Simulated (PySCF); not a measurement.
**B3LYP/6-31G(d) (spherical functions) run of C2H3FO (acetyl fluoride)**

What is the energy change on altering one bond length of C2H3FO (acetyl fluoride) at B3LYP/6-31G* (spherical functions)? Input form: a Python script.

Program for the calculation: PySCF 2.14.0.

2 further runs of the same task are left out: 2 set aside as unsound or not needed. Runs told in other sessions of the task aren't counted.

**1. Starting point**

C2H3FO: 7 atoms, total charge 0, spin state singlet. SMILES: `CC(=O)F`. The coordinates come from a GFN2-xTB relaxation.

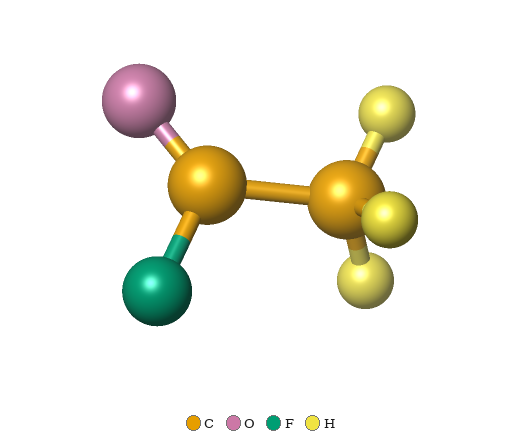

Viewed from a chosen angle; carbon amber, oxygen pink, fluorine teal, hydrogen yellow.

**2. A single-point energy at B3LYP/6-31G(d) (spherical functions)**

Contents of mol.xyz:

```xyz
7

C      0.487480     0.014070     0.446580
C     -0.696460    -0.034420    -0.448050
O     -1.843570    -0.137060    -0.201820
F     -0.304710     0.066810    -1.755740
H      0.179210    -0.110540     1.479800
H      1.186800    -0.769790     0.161010
H      0.991240     0.970930     0.318210
```

Contents of run.py:

```python
from pyscf import gto, dft

system = gto.M(
    atom='mol.xyz',
    max_memory=1860,
    spin=0,
    basis='6-31g*',
    verbose=4,
)

calc0 = dft.RKS(system, xc='b3lyp')
calc0.conv_tol = 1e-10
calc0.grids.level = 5
calc0.kernel()
if not calc0.converged:
    calc0 = calc0.newton().run(calc0.mo_coeff, calc0.mo_occ)

e_final = calc0.e_tot
print('E(%s) = %.9f' % ('B3LYP', e_final))
```

The run is started by

```console
$ OMP_NUM_THREADS=1 python run.py
```

Output:

```text
PySCF version 2.14.0

[INPUT] num. atoms = 7
[INPUT] num. electrons = 32
[INPUT] charge = 0
[INPUT] spin (= nelec alpha-beta = 2S) = 0
[INPUT] symmetry False subgroup None
[INPUT] Mole.unit = angstrom
[INPUT] Symbol           X                Y                Z      unit          X                Y                Z       unit  Magmom
[INPUT]  1 C      0.487480000000   0.014070000000   0.446580000000 AA    0.921203691203   0.026588446573   0.843913892708 Bohr   0.0
[INPUT]  2 C     -0.696460000000  -0.034420000000  -0.448050000000 AA   -1.316118656715  -0.065044373208  -0.846691790111 Bohr   0.0
[INPUT]  3 O     -1.843570000000  -0.137060000000  -0.201820000000 AA   -3.483842391464  -0.259005862633  -0.381384526460 Bohr   0.0
[INPUT]  4 F     -0.304710000000   0.066810000000  -1.755740000000 AA   -0.575818447416   0.126252602382  -3.317867745944 Bohr   0.0
[INPUT]  5 H      0.179210000000  -0.110540000000   1.479800000000 AA    0.338657818783  -0.208890325809   2.796416719131 Bohr   0.0
[INPUT]  6 H      1.186800000000  -0.769790000000   0.161010000000 AA    2.242726964634  -1.454692273429   0.304264803316 Bohr   0.0
[INPUT]  7 H      0.991240000000   0.970930000000   0.318210000000 AA    1.873172123714   1.834791786124   0.601329750098 Bohr   0.0

nuclear repulsion = 118.936869566963
number of shells = 30
number of NR pGTOs = 120
number of NR cGTOs = 62
basis = 6-31g*
ecp = {}

******** <class 'pyscf.dft.rks.RKS'> ********
method = RKS
initial guess = minao
damping factor = 0
level_shift factor = 0
DIIS = <class 'pyscf.scf.diis.CDIIS'>
diis_start_cycle = 1
diis_space = 8
diis_damp = 0
SCF conv_tol = 1e-10
SCF conv_tol_grad = None
SCF max_cycles = 50
direct_scf = True
direct_scf_tol = 1e-13
XC library pyscf.dft.libxc version 7.0.0
    S. Lehtola, C. Steigemann, M. J.T. Oliveira, and M. A.L. Marques.,  SoftwareX 7, 1–5 (2018)
XC functionals = b3lyp
    P. J. Stephens, F. J. Devlin, C. F. Chabalowski, and M. J. Frisch.,  J. Phys. Chem. 98, 11623 (1994)
radial grids:
    Treutler-Ahlrichs [JCP 102, 346 (1995); DOI:10.1063/1.469408] (M4) radial grids

becke partition: Becke, JCP 88, 2547 (1988); DOI:10.1063/1.454033
pruning grids: <function nwchem_prune>
grids dens level: 5
symmetrized grids: False
atomic radii adjust function: <function treutler_atomic_radii_adjust>
small_rho_cutoff = 0
Set gradient conv threshold to 1e-05
Initial guess from minao.
tot grids = 243432
init E= -253.500971119982
  HOMO = -0.395724524001394  LUMO = -0.0656511661433203  gap/eV = 8.98175
cycle= 1 E= -252.919142570668  delta_E= 0.582  |g|= 0.942  |ddm|= 2.49
  HOMO = -0.15946776861043  LUMO = 0.0289130641245499  gap/eV = 5.12610
cycle= 2 E= -252.424247797507  delta_E= 0.495  |g|= 1.87  |ddm|= 1.83
  HOMO = -0.30573892922325  LUMO = -0.00479661764666295  gap/eV = 8.18906
cycle= 3 E= -253.072319272181  delta_E= -0.648  |g|= 0.286  |ddm|= 1.36
  HOMO = -0.300399415562036  LUMO = -0.00775575543854323  gap/eV = 7.96324
cycle= 4 E= -253.086557793606  delta_E= -0.0142  |g|= 0.0817  |ddm|= 0.253
  HOMO = -0.308347804270546  LUMO = -0.0134175158445404  gap/eV = 8.02546
cycle= 5 E= -253.087528708233  delta_E= -0.000971  |g|= 0.0257  |ddm|= 0.0622
  HOMO = -0.305938617838859  LUMO = -0.0101715095365669  gap/eV = 8.04823
cycle= 6 E= -253.087676950143  delta_E= -0.000148  |g|= 0.00462  |ddm|= 0.0213
  HOMO = -0.305879075167942  LUMO = -0.00971584998598152  gap/eV = 8.05901
cycle= 7 E= -253.087681126436  delta_E= -4.18e-06  |g|= 0.00141  |ddm|= 0.00393
  HOMO = -0.306170708998839  LUMO = -0.00991466454912304  gap/eV = 8.06154
cycle= 8 E= -253.087681547401  delta_E= -4.21e-07  |g|= 0.000211  |ddm|= 0.00134
  HOMO = -0.306183931251821  LUMO = -0.00991154853707288  gap/eV = 8.06198
cycle= 9 E= -253.087681556923  delta_E= -9.52e-09  |g|= 1.82e-05  |ddm|= 0.000203
  HOMO = -0.30618541452395  LUMO = -0.00991202177002748  gap/eV = 8.06201
cycle= 10 E= -253.087681557007  delta_E= -8.42e-11  |g|= 3.25e-06  |ddm|= 2.35e-05
  HOMO = -0.306185391811823  LUMO = -0.00991185253382909  gap/eV = 8.06201
Extra cycle  E= -253.087681557009  delta_E= -1.93e-12  |g|= 2.59e-06  |ddm|= 5.56e-06
converged SCF energy = -253.087681557009
E(B3LYP) = -253.087681557
```

Wall time 11 s (1 thread of Arm Neoverse V1, shared host); peak memory 0.32 GiB.

**3. The distorted shape at the same level**

Contents of input.py:

```python
from pyscf import gto, dft

mol = gto.M(
    atom='''
C      0.277665     0.249249     0.532259
C     -0.906275     0.200759    -0.362371
O     -2.053385     0.098119    -0.116141
F     -0.514525     0.301989    -1.670061
H     -0.030605     0.124639     1.565479
H      1.186800    -0.769790     0.161010
H      0.781425     1.206109     0.403889
''',
    basis='6-31g*',
    max_memory=1860,
    charge=0,
    verbose=4,
)

mf = dft.RKS(mol, xc='b3lyp')
mf.conv_tol = 1e-10
mf.grids.level = 5
mf.kernel()
if not mf.converged:
    mf = mf.newton().run(mf.mo_coeff, mf.mo_occ)

etot = mf.e_tot
print('E = %.10f Eh' % etot)
```

The run is started by

```console
$ OMP_NUM_THREADS=1 python input.py
```

Output:

```text
PySCF version 2.14.0

[INPUT] num. atoms = 7
[INPUT] num. electrons = 32
[INPUT] charge = 0
[INPUT] spin (= nelec alpha-beta = 2S) = 0
[INPUT] symmetry False subgroup None
[INPUT] Mole.unit = angstrom
[INPUT] Symbol           X                Y                Z      unit          X                Y                Z       unit  Magmom
[INPUT]  1 C      0.277665000000   0.249249000000   0.532259000000 AA    0.524710804377   0.471012346822   1.005823737335 Bohr   0.0
[INPUT]  2 C     -0.906275000000   0.200759000000  -0.362371000000 AA   -1.712611543540   0.379379527042  -0.684781945485 Bohr   0.0
[INPUT]  3 O     -2.053385000000   0.098119000000  -0.116141000000 AA   -3.880335278290   0.185418037616  -0.219474681833 Bohr   0.0
[INPUT]  4 F     -0.514525000000   0.301989000000  -1.670061000000 AA   -0.972311334242   0.570676502631  -3.155957901317 Bohr   0.0
[INPUT]  5 H     -0.030605000000   0.124639000000   1.565479000000 AA   -0.057835068042   0.235533574440   2.958326563758 Bohr   0.0
[INPUT]  6 H      1.186800000000  -0.769790000000   0.161010000000 AA    2.242726964634  -1.454692273429   0.304264803316 Bohr   0.0
[INPUT]  7 H      0.781425000000   1.206109000000   0.403889000000 AA    1.476679236888   2.279215686373   0.763239594724 Bohr   0.0

nuclear repulsion = 117.818654909191
number of shells = 30
number of NR pGTOs = 120
number of NR cGTOs = 62
basis = 6-31g*
ecp = {}

******** <class 'pyscf.dft.rks.RKS'> ********
method = RKS
initial guess = minao
damping factor = 0
level_shift factor = 0
DIIS = <class 'pyscf.scf.diis.CDIIS'>
diis_start_cycle = 1
diis_space = 8
diis_damp = 0
SCF conv_tol = 1e-10
SCF conv_tol_grad = None
SCF max_cycles = 50
direct_scf = True
direct_scf_tol = 1e-13
XC library pyscf.dft.libxc version 7.0.0
    S. Lehtola, C. Steigemann, M. J.T. Oliveira, and M. A.L. Marques.,  SoftwareX 7, 1–5 (2018)
XC functionals = b3lyp
    P. J. Stephens, F. J. Devlin, C. F. Chabalowski, and M. J. Frisch.,  J. Phys. Chem. 98, 11623 (1994)
radial grids:
    Treutler-Ahlrichs [JCP 102, 346 (1995); DOI:10.1063/1.469408] (M4) radial grids

becke partition: Becke, JCP 88, 2547 (1988); DOI:10.1063/1.454033
pruning grids: <function nwchem_prune>
grids dens level: 5
symmetrized grids: False
atomic radii adjust function: <function treutler_atomic_radii_adjust>
small_rho_cutoff = 0
Set gradient conv threshold to 1e-05
[... 1 set-up line as earlier in the session ...]
tot grids = 243432
init E= -253.381556240927
  HOMO = -0.372747338829452  LUMO = -0.0745629871309164  gap/eV = 8.11401
cycle= 1 E= -252.883443365185  delta_E= 0.498  |g|= 0.936  |ddm|= 2.47
  HOMO = -0.155316787882759  LUMO = -0.0136704621585104  gap/eV = 3.85439
cycle= 2 E= -252.366039129829  delta_E= 0.517  |g|= 1.89  |ddm|=  1.9
  HOMO = -0.307276399226162  LUMO = -0.0254446909152364  gap/eV = 7.66903
cycle= 3 E= -253.03576623399  delta_E= -0.67  |g|= 0.291  |ddm|= 1.43
  HOMO = -0.302584485530728  LUMO = -0.02840870456685  gap/eV = 7.46070
cycle= 4 E= -253.050459553183  delta_E= -0.0147  |g|= 0.0796  |ddm|= 0.255
  HOMO = -0.309665821475346  LUMO = -0.032024921565839  gap/eV = 7.55499
cycle= 5 E= -253.051371497495  delta_E= -0.000912  |g|= 0.0241  |ddm|= 0.0585
  HOMO = -0.306971361414578  LUMO = -0.0291102566759758  gap/eV = 7.56099
cycle= 6 E= -253.0515116016  delta_E= -0.00014  |g|= 0.00561  |ddm|= 0.0221
  HOMO = -0.307125477804766  LUMO = -0.0288963663383504  gap/eV = 7.57100
cycle= 7 E= -253.051518421331  delta_E= -6.82e-06  |g|= 0.00157  |ddm|= 0.00479
  HOMO = -0.307434306573839  LUMO = -0.0290316166879476  gap/eV = 7.57572
cycle= 8 E= -253.051518963392  delta_E= -5.42e-07  |g|= 0.00025  |ddm|= 0.00154
  HOMO = -0.307447144393755  LUMO = -0.0290293649291558  gap/eV = 7.57613
cycle= 9 E= -253.051518976783  delta_E= -1.34e-08  |g|= 2.84e-05  |ddm|= 0.00024
  HOMO = -0.307449400852931  LUMO = -0.0290290493710903  gap/eV = 7.57620
cycle= 10 E= -253.051518977004  delta_E= -2.2e-10  |g|= 4.95e-06  |ddm|= 3.74e-05
  HOMO = -0.30744921798756  LUMO = -0.0290291845387172  gap/eV = 7.57620
cycle= 11 E= -253.051518977011  delta_E= -7.84e-12  |g|= 1.83e-06  |ddm|= 6.54e-06
  HOMO = -0.307449655989119  LUMO = -0.0290291802287324  gap/eV = 7.57621
Extra cycle  E= -253.05151897701  delta_E= 1.25e-12  |g|= 3.45e-06  |ddm|= 4e-06
converged SCF energy = -253.05151897701
E = -253.0515189770 Eh
```

It took 11 s on 1 thread of Arm Neoverse V1, shared host; peak memory 0.32 GiB.

**4. Outcome**

Level: B3LYP/6-31G* (spherical functions).

| quantity | value |
| --- | --- |
| first shape: total energy | -253.08768 Eh |
| first shape: dipole moment | 2.83 D |
| first shape: HOMO energy | -8.33 eV |
| first shape: LUMO energy | -0.27 eV |
| first shape: HOMO–LUMO gap | 8.06 eV |
| distorted shape: total energy | -253.05152 Eh |
| distorted shape: dipole moment | 2.76 D |
| distorted shape: HOMO energy | -8.37 eV |
| distorted shape: LUMO energy | -0.79 eV |
| distorted shape: HOMO–LUMO gap | 7.58 eV |
| energy change with the C1–H6 bond stretched from 1.089 to 1.415 Å | 0.984 eV |

With the C1–H6 bond stretched from 1.089 to 1.415 Å the energy rises by 0.98 eV (22.7 kcal/mol). The first shape isn't relaxed at this level, so the change isn't measured from a minimum. Mulliken charges (first shape) run from -0.54 on C1 to +0.59 on C2.
